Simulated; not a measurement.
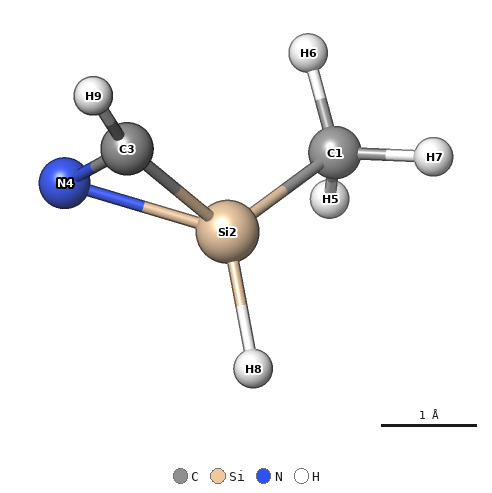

Figure 1. The starting structure (ball-and-stick view, seen at a tilt; atoms are numbered from 1 in the order of the input). Bond lengths as drawn: C–H 1.09 Å, C–N 1.28 Å, C–Si 1.78 to 1.85 Å, H–Si 1.48 Å and N–Si 1.79 Å.

## Run report: C$_{2}$H$_{5}$NSi, molecular dynamics (part 1 of 2)

- system: C$_{2}$H$_{5}$NSi
- method: RKS BLYP-d3bj/6-31G*

The geometry comes from this level: PBE0-D4/def2-TZVP. Figures and captions count atoms from 1; the log counts them from 0 in places.

### Input
```yaml
crystal:
  periodic: [false, false, false]
  atoms:
    - {symbol: C, position_ang: [-0.492890, 1.307040, 0.021619]}
    - {symbol: Si, position_ang: [0.416422, -0.240911, -0.443912]}
    - {symbol: C, position_ang: [0.492293, -1.691986, 0.580891]}
    - {symbol: N, position_ang: [-0.415165, -1.823525, -0.308619]}
    - {symbol: H, position_ang: [-1.060100, 1.690294, -0.830456]}
    - {symbol: H, position_ang: [-1.187058, 1.105391, 0.839140]}
    - {symbol: H, position_ang: [0.201945, 2.087932, 0.340271]}
    - {symbol: H, position_ang: [1.351169, -0.083991, -1.579039]}
    - {symbol: H, position_ang: [0.781884, -2.396643, 1.363104]}
basis:
  gaussian: {orbitals: "6-31G*"}
hamiltonian: {xc: {name: BLYP}, dispersion: d3bj}
md: {timestep: 0.5 fs, n_steps: 30, ensemble: nvt_langevin, temperature: 1500, initial_velocities: maxwell_boltzmann, friction: 0.01, seed: 835}
```

Machine: 2 threads of Intel Xeon @ 2.60GHz, 23 GiB of memory available, shared host.

Run as:
```bash
dft run in.yaml --threads 2 --pin off --events-out ev --progress --plain --max-ram 4352MiB
```

### The program's output
```
Functional definition: BLYP
  name "BLYP"
  cite "Becke, Phys. Rev. A 38, 3098 (1988) doi:10.1103/PhysRevA.38.3098"
  cite "Lee, Yang & Parr, Phys. Rev. B 37, 785 (1988) doi:10.1103/PhysRevB.37.785"
  parameter beta = 0.0042
  parameter a = 0.04918
  parameter b = 0.132
  parameter c = 0.2533
  parameter d = 0.349
  exchange = b88_x(beta = beta)
  correlation = lyp_c(a = a, b = b, c = c, d = d)
932 factors; their error is unknown
mean field evaluation 1: about -11507.1197 eV, gradient 7.2e1 eV
mean field evaluation 2: about -11465.9748 eV, gradient 1.3e2 eV
mean field evaluation 4: about -11519.1556 eV, gradient 1.2e1 eV
mean field evaluation 8: about -11519.4971 eV, gradient 9.3e-2 eV
mean field evaluation 16: about -11519.4262 eV, gradient 9.1e-5 eV
mean field -11519.42624115 eV, -423.3311062146 hartree, gradient 1.3e-5 eV, S^2 0.000000; 0 other end points of the search recorded, 0 dependent functions left out
the calculation of the forces begins
reference -11519.42652611 eV, -423.3311166867 hartree; 19, 19 occupied and 55, 55 virtual orbitals, 932 factors
md step     0: t =     0.00 fs  T =  1333.3 K  F+E_penalty+E_count = -11519.80163449 eV  E_kin = 1.551120 eV  (28 SCF iters)
these checks for a lower state are left out or cut short: starts, cluster_reference, orbital_swaps, neighbouring_geometries, increment
932 factors; their error is unknown
mean field -11519.37890617 eV, -423.3293666861 hartree, gradient 1.1e-5 eV, S^2 0.000000; 0 other end points of the search recorded, 0 dependent functions left out
the calculation of the forces begins
reference -11519.37919067 eV, -423.3293771414 hartree; 19, 19 occupied and 55, 55 virtual orbitals, 932 factors
md step     1: t =     0.50 fs  T =  1233.8 K  F+E_penalty+E_count = -11519.75528991 eV  E_kin = 1.435327 eV  (32 SCF iters, 3 dispersion substeps)
[... from here on the SCF iterations and repeated set-up lines of each step are left out, up to the last step ...]
md step     2: t =     1.00 fs  T =  1093.3 K  F+E_penalty+E_count = -11519.66725281 eV  E_kin = 1.271826 eV  (32 SCF iters, 3 dispersion substeps)
md step     3: t =     1.50 fs  T =   971.7 K  F+E_penalty+E_count = -11519.55953205 eV  E_kin = 1.130375 eV  (32 SCF iters, 3 dispersion substeps)
md step     4: t =     2.00 fs  T =   988.5 K  F+E_penalty+E_count = -11519.46025140 eV  E_kin = 1.149996 eV  (32 SCF iters, 3 dispersion substeps)
md step     5: t =     2.50 fs  T =   898.2 K  F+E_penalty+E_count = -11519.39296812 eV  E_kin = 1.044868 eV  (32 SCF iters, 3 dispersion substeps)
md step     6: t =     3.00 fs  T =   843.3 K  F+E_penalty+E_count = -11519.36166402 eV  E_kin = 0.981019 eV  (32 SCF iters, 3 dispersion substeps)
md step     7: t =     3.50 fs  T =   878.5 K  F+E_penalty+E_count = -11519.35143499 eV  E_kin = 1.021966 eV  (32 SCF iters, 3 dispersion substeps)
md step     8: t =     4.00 fs  T =   795.3 K  F+E_penalty+E_count = -11519.33634387 eV  E_kin = 0.925210 eV  (32 SCF iters, 3 dispersion substeps)
md step     9: t =     4.50 fs  T =   710.0 K  F+E_penalty+E_count = -11519.29889905 eV  E_kin = 0.825955 eV  (32 SCF iters, 3 dispersion substeps)
md step    10: t =     5.00 fs  T =   669.4 K  F+E_penalty+E_count = -11519.24363334 eV  E_kin = 0.778784 eV  (32 SCF iters, 3 dispersion substeps)
md step    11: t =     5.50 fs  T =   572.3 K  F+E_penalty+E_count = -11519.17426306 eV  E_kin = 0.665741 eV  (32 SCF iters, 3 dispersion substeps)
md step    12: t =     6.00 fs  T =   515.3 K  F+E_penalty+E_count = -11519.09879067 eV  E_kin = 0.599462 eV  (33 SCF iters, 3 dispersion substeps)
md step    13: t =     6.50 fs  T =   432.4 K  F+E_penalty+E_count = -11519.03125739 eV  E_kin = 0.502985 eV  (33 SCF iters, 3 dispersion substeps)
md step    14: t =     7.00 fs  T =   399.1 K  F+E_penalty+E_count = -11518.98298541 eV  E_kin = 0.464268 eV  (32 SCF iters, 3 dispersion substeps)
md step    15: t =     7.50 fs  T =   387.7 K  F+E_penalty+E_count = -11518.95850845 eV  E_kin = 0.450974 eV  (33 SCF iters, 3 dispersion substeps)
md step    16: t =     8.00 fs  T =   406.8 K  F+E_penalty+E_count = -11518.96166850 eV  E_kin = 0.473227 eV  (32 SCF iters, 3 dispersion substeps)
md step    17: t =     8.50 fs  T =   462.4 K  F+E_penalty+E_count = -11518.99800888 eV  E_kin = 0.537924 eV  (30 SCF iters, 3 dispersion substeps)
md step    18: t =     9.00 fs  T =   528.2 K  F+E_penalty+E_count = -11519.06866847 eV  E_kin = 0.614445 eV  (33 SCF iters, 3 dispersion substeps)
md step    19: t =     9.50 fs  T =   654.8 K  F+E_penalty+E_count = -11519.16242558 eV  E_kin = 0.761712 eV  (32 SCF iters, 3 dispersion substeps)
md step    20: t =    10.00 fs  T =   809.1 K  F+E_penalty+E_count = -11519.26207163 eV  E_kin = 0.941231 eV  (32 SCF iters, 3 dispersion substeps)
md step    21: t =    10.50 fs  T =   955.4 K  F+E_penalty+E_count = -11519.35243330 eV  E_kin = 1.111424 eV  (31 SCF iters, 3 dispersion substeps)
md step    22: t =    11.00 fs  T =   994.1 K  F+E_penalty+E_count = -11519.41243835 eV  E_kin = 1.156497 eV  (32 SCF iters, 3 dispersion substeps)
md step    23: t =    11.50 fs  T =  1061.5 K  F+E_penalty+E_count = -11519.43237888 eV  E_kin = 1.234873 eV  (32 SCF iters, 3 dispersion substeps)
md step    24: t =    12.00 fs  T =  1033.0 K  F+E_penalty+E_count = -11519.41029441 eV  E_kin = 1.201676 eV  (32 SCF iters, 3 dispersion substeps)
md step    25: t =    12.50 fs  T =  1045.4 K  F+E_penalty+E_count = -11519.36425668 eV  E_kin = 1.216133 eV  (32 SCF iters, 3 dispersion substeps)
md step    26: t =    13.00 fs  T =   996.7 K  F+E_penalty+E_count = -11519.31434295 eV  E_kin = 1.159509 eV  (32 SCF iters, 3 dispersion substeps)
md step    27: t =    13.50 fs  T =   977.2 K  F+E_penalty+E_count = -11519.27851280 eV  E_kin = 1.136784 eV  (33 SCF iters, 3 dispersion substeps)
md step    28: t =    14.00 fs  T =   987.0 K  F+E_penalty+E_count = -11519.26408243 eV  E_kin = 1.148236 eV  (33 SCF iters, 3 dispersion substeps)
md step    29: t =    14.50 fs  T =   964.1 K  F+E_penalty+E_count = -11519.26105674 eV  E_kin = 1.121618 eV  (33 SCF iters, 3 dispersion substeps)
these checks for a lower state are left out or cut short: starts, cluster_reference, orbital_swaps, neighbouring_geometries, increment
932 factors; their error is unknown
mean field -11518.88585042 eV, -423.3112472216 hartree, gradient 1.8e-5 eV, S^2 0.000000; 0 other end points of the search recorded, 0 dependent functions left out
the calculation of the forces begins
reference -11518.88613833 eV, -423.3112578022 hartree; 19, 19 occupied and 55, 55 virtual orbitals, 932 factors
932 factors; their error is unknown
mean field evaluation 256: about -11518.7267 eV, gradient 9.0e0 eV
mean field -11518.88585042 eV, -423.3112472216 hartree, gradient 3.4e-5 eV, S^2 0.000000; 1 other end points of the search recorded, 0 dependent functions left out
the calculation of the forces begins
reference -11518.88613833 eV, -423.3112578022 hartree; 19, 19 occupied and 55, 55 virtual orbitals, 932 factors
md step    30: t =    15.00 fs  T =   960.3 K  F+E_penalty+E_count = -11519.25233009 eV  E_kin = 1.117212 eV  (29 SCF iters, 3 dispersion substeps)
```

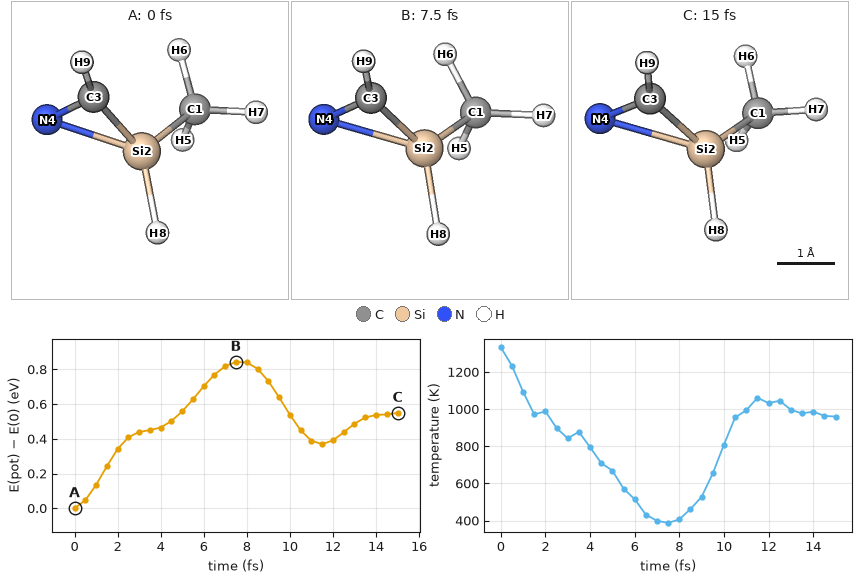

Figure 2. Frames of the molecular dynamics (ball-and-stick, seen at a tilt) above the curves, on which the letters mark them. The trajectory kept here has 31 frames over 15 fs. The temperature starts at 1333 K, ranges from 388 to 1333 K and averages 826 K over the second half. The potential energy ends 0.549 eV above its first value. After an unweighted best fit of the last frame on the first, the root-mean-square displacement is 0.15 Å, and H6 has moved furthest (0.29 Å).

```
Total energy: -11519.25261800 eV, -423.3247256817 hartree
Atom 0 at    -0.473153     1.366977    -0.134684 Å, force    -1.969011    -0.836614     0.368122 eV/Å
Atom 1 at     0.422454    -0.217138    -0.445190 Å, force    -0.722828    -2.071216     0.858184 eV/Å
Atom 2 at     0.586347    -1.738894     0.591579 Å, force    -0.856695     0.065844    -0.243181 eV/Å
Atom 3 at    -0.445676    -1.973149    -0.192923 Å, force     1.841831     1.109638     1.009715 eV/Å
Atom 4 at    -1.210798     1.558425    -0.943486 Å, force     1.198279     0.765235    -0.615546 eV/Å
Atom 5 at    -1.233590     1.390529     0.642091 Å, force     0.000330    -0.690466     1.112015 eV/Å
Atom 6 at     0.262763     2.056516     0.220235 Å, force     0.515263     1.440443    -0.591648 eV/Å
Atom 7 at     1.115778    -0.137238    -1.700095 Å, force     0.614331    -0.081580    -0.876560 eV/Å
Atom 8 at     1.062174    -2.302187     1.467999 Å, force    -0.621499     0.298715    -1.021102 eV/Å
Dipole moment:     0.161394     0.454453     0.185942 e Å
```

### Trajectory as extended XYZ (Å, eV, eV/Å), 31 frames, from step=0 to step=30
```
9
Properties=species:S:1:pos:R:3:forces:R:3 step=0 time_fs=0.0 energy=-11519.80163 temperature=1333.3
C    -0.4929    1.3070    0.0216   -0.0579   0.1015   0.0083
Si    0.4164   -0.2409   -0.4439    0.5744   0.8052  -0.3435
C     0.4923   -1.6920    0.5809    0.7187  -0.1135   0.8451
N    -0.4152   -1.8235   -0.3086   -1.2294  -0.9237  -0.7306
H    -1.0601    1.6903   -0.8305   -0.2011   0.1463  -0.2420
H    -1.1871    1.1054    0.8391   -0.2212  -0.0337   0.2544
H     0.2019    2.0879    0.3403    0.1873   0.2589   0.1123
H     1.3512   -0.0840   -1.5790    0.1253  -0.0038  -0.1675
H     0.7819   -2.3966    1.3631    0.1037  -0.2372   0.2636
9
Properties=species:S:1:pos:R:3:forces:R:3 step=1 time_fs=0.5 energy=-11519.75529 temperature=1233.8
C    -0.4876    1.3086    0.0155   -0.6267  -0.5129  -0.7805
Si    0.4127   -0.2368   -0.4429    0.7746   0.5515  -0.4300
C     0.4922   -1.6948    0.5801    1.0128   0.0519   1.1234
N    -0.4131   -1.8267   -0.3013   -1.5290  -0.9160  -1.0162
H    -1.0540    1.6827   -0.8512   -0.1837   0.0217   0.0151
H    -1.1605    1.0684    0.8264   -0.5195   0.0791   0.5100
H     0.1859    2.0771    0.3079    0.8479   1.0010   0.5092
H     1.3417   -0.0855   -1.5847    0.1228  -0.0315  -0.1615
H     0.7853   -2.3906    1.3704    0.1008  -0.2448   0.2306
9
Properties=species:S:1:pos:R:3:forces:R:3 step=2 time_fs=1.0 energy=-11519.66725 temperature=1093.3
C    -0.4825    1.3103    0.0084   -1.2294  -1.1741  -1.4287
Si    0.4089   -0.2326   -0.4420    0.9818   0.2920  -0.5264
C     0.4924   -1.6977    0.5794    1.2689   0.1865   1.3865
N    -0.4118   -1.8296   -0.2944   -1.7886  -0.8937  -1.2694
H    -1.0481    1.6742   -0.8707   -0.1886  -0.0673   0.2108
H    -1.1360    1.0340    0.8134   -0.7658   0.1798   0.7235
H     0.1719    2.0684    0.2785    1.5092   1.7693   0.8736
H     1.3329   -0.0846   -1.5903    0.1151  -0.0648  -0.1461
H     0.7861   -2.3868    1.3781    0.0975  -0.2277   0.1761
9
Properties=species:S:1:pos:R:3:forces:R:3 step=3 time_fs=1.5 energy=-11519.55953 temperature=971.7
C    -0.4779    1.3121    0.0011   -1.6865  -1.7360  -1.9257
Si    0.4051   -0.2287   -0.4408    1.1851   0.0345  -0.6195
C     0.4932   -1.7006    0.5788    1.4658   0.3133   1.5900
N    -0.4112   -1.8325   -0.2884   -1.9882  -0.8639  -1.4612
H    -1.0396    1.6650   -0.8890   -0.2363  -0.1199   0.3382
H    -1.1122    1.0022    0.8004   -0.9988   0.2662   0.9278
H     0.1620    2.0635    0.2524    2.0529   2.4169   1.1637
H     1.3239   -0.0832   -1.5951    0.1126  -0.0967  -0.1367
H     0.7876   -2.3834    1.3852    0.0933  -0.2144   0.1233
9
Properties=species:S:1:pos:R:3:forces:R:3 step=4 time_fs=2.0 energy=-11519.46025 temperature=988.5
C    -0.4741    1.3136   -0.0062   -1.8644  -1.9993  -2.2614
Si    0.4009   -0.2248   -0.4399    1.3815  -0.2298  -0.7054
C     0.4947   -1.7034    0.5777    1.6169   0.4290   1.7531
N    -0.4112   -1.8359   -0.2832   -2.1289  -0.8231  -1.5928
H    -1.0299    1.6551   -0.9068   -0.3061  -0.1545   0.4383
H    -1.0880    0.9708    0.7880   -1.2240   0.3455   1.1243
H     0.1571    2.0653    0.2295    2.3247   2.7548   1.3284
H     1.3138   -0.0824   -1.5994    0.1208  -0.1246  -0.1416
H     0.7918   -2.3789    1.3923    0.0794  -0.1981   0.0571
9
Properties=species:S:1:pos:R:3:forces:R:3 step=5 time_fs=2.5 energy=-11519.39297 temperature=898.2
C    -0.4711    1.3150   -0.0139   -1.7697  -1.9085  -2.3722
Si    0.3966   -0.2208   -0.4391    1.5687  -0.5102  -0.7829
C     0.4968   -1.7061    0.5770    1.6952   0.5335   1.8372
N    -0.4118   -1.8398   -0.2788   -2.1817  -0.7651  -1.6380
H    -1.0214    1.6433   -0.9239   -0.3744  -0.1624   0.5126
H    -1.0658    0.9402    0.7760   -1.3909   0.4346   1.2615
H     0.1573    2.0736    0.2112    2.2599   2.7064   1.3534
H     1.3015   -0.0814   -1.6050    0.1366  -0.1516  -0.1521
H     0.7986   -2.3743    1.3993    0.0562  -0.1767  -0.0196
9
Properties=species:S:1:pos:R:3:forces:R:3 step=6 time_fs=3.0 energy=-11519.36166 temperature=843.3
C    -0.4684    1.3163   -0.0222   -1.4277  -1.4663  -2.2812
Si    0.3928   -0.2170   -0.4384    1.7326  -0.7976  -0.8392
C     0.4995   -1.7084    0.5769    1.7083   0.6164   1.8607
N    -0.4127   -1.8437   -0.2747   -2.1635  -0.6936  -1.6177
H    -1.0141    1.6312   -0.9402   -0.4268  -0.1514   0.5728
H    -1.0466    0.9125    0.7649   -1.4964   0.5348   1.3302
H     0.1632    2.0881    0.1982    1.8786   2.2773   1.2533
H     1.2881   -0.0819   -1.6104    0.1651  -0.1731  -0.1771
H     0.8062   -2.3706    1.4062    0.0299  -0.1465  -0.1017
9
Properties=species:S:1:pos:R:3:forces:R:3 step=7 time_fs=3.5 energy=-11519.35144 temperature=878.5
C    -0.4658    1.3172   -0.0311   -0.9389  -0.7961  -1.9453
Si    0.3895   -0.2132   -0.4378    1.8904  -1.1041  -0.8977
C     0.5025   -1.7107    0.5772    1.6716   0.6781   1.8434
N    -0.4142   -1.8477   -0.2706   -2.0829  -0.6104  -1.5427
H    -1.0076    1.6191   -0.9544   -0.4847  -0.1170   0.5970
H    -1.0294    0.8863    0.7572   -1.5051   0.6839   1.2775
H     0.1760    2.1069    0.1890    1.2663   1.5599   1.0629
H     1.2747   -0.0834   -1.6168    0.1882  -0.1920  -0.1946
H     0.8147   -2.3677    1.4135   -0.0049  -0.1023  -0.2004
9
Properties=species:S:1:pos:R:3:forces:R:3 step=8 time_fs=4.0 energy=-11519.33634 temperature=795.3
C    -0.4636    1.3174   -0.0398   -0.4495  -0.0604  -1.4631
Si    0.3867   -0.2094   -0.4370    2.0552  -1.4184  -0.9810
C     0.5057   -1.7128    0.5783    1.5638   0.7311   1.7485
N    -0.4164   -1.8518   -0.2670   -1.9195  -0.5123  -1.3976
H    -1.0022    1.6079   -0.9669   -0.5358  -0.0807   0.6110
H    -1.0152    0.8612    0.7530   -1.4312   0.8851   1.1162
H     0.1925    2.1294    0.1817    0.5718   0.7303   0.8414
H     1.2620   -0.0834   -1.6254    0.1889  -0.2148  -0.1788
H     0.8245   -2.3647    1.4208   -0.0438  -0.0600  -0.2966
9
Properties=species:S:1:pos:R:3:forces:R:3 step=9 time_fs=4.5 energy=-11519.29890 temperature=710.0
C    -0.4619    1.3173   -0.0481   -0.0816   0.5566  -0.9410
Si    0.3842   -0.2058   -0.4362    2.2271  -1.7192  -1.0915
C     0.5092   -1.7149    0.5798    1.3890   0.7898   1.5799
N    -0.4192   -1.8560   -0.2637   -1.6967  -0.4016  -1.2094
H    -0.9977    1.5982   -0.9786   -0.5720  -0.0464   0.6276
H    -1.0050    0.8374    0.7509   -1.3067   1.1182   0.8814
H     0.2091    2.1522    0.1771   -0.0500  -0.0183   0.6407
H     1.2515   -0.0810   -1.6357    0.1609  -0.2432  -0.1214
H     0.8328   -2.3618    1.4276   -0.0700  -0.0359  -0.3663
```

The run behind this (9 atoms in its input) took 28 s (wall time) on 2 threads of Intel Xeon at 2.6 GHz. The machine was shared with other jobs. The program was a development build.
